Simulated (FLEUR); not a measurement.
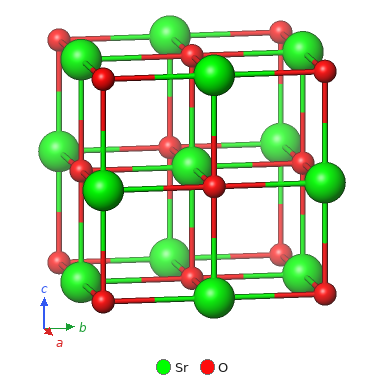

System: SrO, space group Fm-3m (No. 225). The picture shows the conventional cell.

Starting cell:
```cif
data_structure
_symmetry_space_group_name_H-M 'P 1'
_symmetry_Int_Tables_number 1
_cell_length_a 3.6293
_cell_length_b 3.6293
_cell_length_c 3.6293
_cell_angle_alpha 60.000
_cell_angle_beta 60.000
_cell_angle_gamma 60.000
_cell_volume 33.80
loop_
_atom_site_label
_atom_site_type_symbol
_atom_site_fract_x
_atom_site_fract_y
_atom_site_fract_z
_atom_site_occupancy
Sr1 Sr 0.50000 0.50000 0.50000 1
O1 O 0.00000 0.00000 0.00000 1
```

Method: all-electron LAPW DFT, no spin polarisation; energies at scaled volumes of the given cell, shape and fractions fixed, counted from the fit's minimum, third-order Birch-Murnaghan fit (FLEUR MaX-R8.1 (later development tree)). Level: AM05.

- k mesh: 9×9×9
- occupations: Fermi–Dirac
- smearing width: 0.05 eV
- potentials: all electron
- program settings: basis FLAPW, kmax 4.1 1/bohr

Describe the result: the energy against volume. The volume takes the values 15.89, 16.23, 16.90, 17.58, 17.92 Å³/atom.

A third-order Birch–Murnaghan fit gives V0 = 16.97 Å³/atom, B0 = 90.3 GPa and B′ = 4.7. The energy is 22.03 meV/atom at volume 15.89 Å³/atom and 13.41 meV/atom at 17.92 Å³/atom; the lowest computed point is at volume 16.90 Å³/atom (0.07 meV/atom), and no other minimum shows.

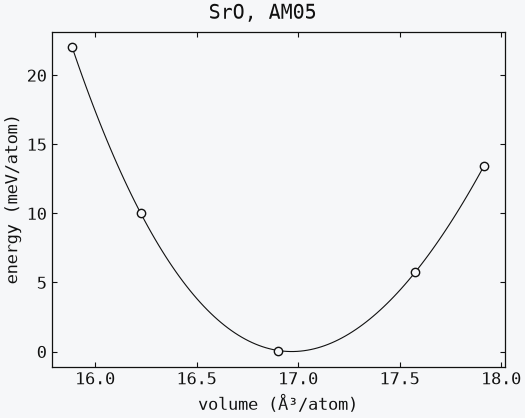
